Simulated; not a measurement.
Input of the run:

```yaml
crystal:
  lattice:
    - [4.0641881185, 0.0, 0.0]
    - [-2.0320940593, 3.5196901564, 0.0]
    - [0.0, 0.0, 6.91072704]
  atoms:
    - { symbol: Eu, position: [0.0, 0.0, 0.0], spin: 7.0, spin_axis: [4.95, 4.95, 0.0] }
    - { symbol: Zn, position: [0.3333333333, 0.6666666667, 0.63405857] }
    - { symbol: Zn, position: [0.6666666667, 0.3333333333, 0.36594143] }
    - { symbol: P, position: [0.3333333333, 0.6666666667, 0.27023382] }
    - { symbol: P, position: [0.6666666667, 0.3333333333, 0.72976618] }
hamiltonian:
  xc: pbe
  pseudopotentials: { kind: paw_fr }
magnetization:
  noncollinear: true
  spin_orbit: true
kpoints:
  mp_grid: { grid: [6, 6, 3] }
  band_path:
    path:
      - [[0.0, 0.0, 0.0], [0.5, 0.0, 0.0], [0.3333333333, 0.3333333333, 0.0], [0.0, 0.0, 0.0], [0.0, 0.0, 0.5], [0.5, 0.0, 0.5], [0.3333333333, 0.3333333333, 0.5], [0.0, 0.0, 0.5]]
      - [[0.5, 0.0, 0.5], [0.5, 0.0, 0.0]]
      - [[0.3333333333, 0.3333333333, 0.0], [0.3333333333, 0.3333333333, 0.5]]
    npoints: 14
scf:
  occupations: { method: fermi_dirac, width: 0.05 }
  n_extra_bands: 12
output:
  forces: true
  stress: true
  eigenvalues: true
  fatbands: true
```

System: EuZn$_{2}$P$_{2}$, space group P-3m1 (No. 164), 5 atoms in the cell.

Level of theory: PBE, built-in PAW, non-collinear spin, ferromagnetic start, spin-orbit coupling, 6×6×3 k mesh, 420 eV cutoff, Fermi-Dirac smearing of 0.05 eV.

What will the band structure look like? The path is Γ–M–K–Γ–A–L–H–A|L–M|K–H.

A metal: bands cross the Fermi level along this path. The last band that the electron count would fill rises to 0.17 eV above the Fermi level at Γ, leaving holes there, and the next band dips to 0.14 eV below it at M, holding electrons: an overlap of 0.32 eV. At Γ the nearest levels lie 0.13 eV below and 0.06 eV above the Fermi level. 5 bands within 1.5 eV of the Fermi level are narrower than 0.3 eV along the path; they lie between −0.8 and −0.1 eV and signal localised states.

Without U or exact exchange the open f shell lies at the Fermi level, which spoils levels, moments and volumes. The magnetic state is the one that this start led to; another may lie lower. The run is magnetic, so time reversal doesn't pair the spinor levels. The k mesh is thin for a metal, so its Fermi level is uncertain. The cell is a database's computed one.

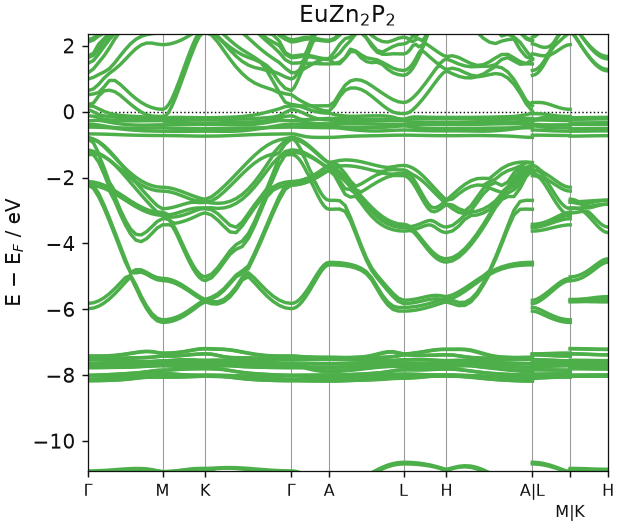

Band structure. Energies are counted from the Fermi level.

Timing: the PBE band structure with spin-orbit coupling behind this (5 atoms in its input) took 16 min (wall time) on 2 threads of Intel Xeon at 2.5 GHz (Skylake/Cascade Lake), with a peak memory of 1.1 GiB. Launch command: `dft run input.yaml --threads 2 --pin off --max-ram 5632MiB --backend cpu --events-out ev --progress --plain --runs-dir out`. The host was shared, and the program was a development build.
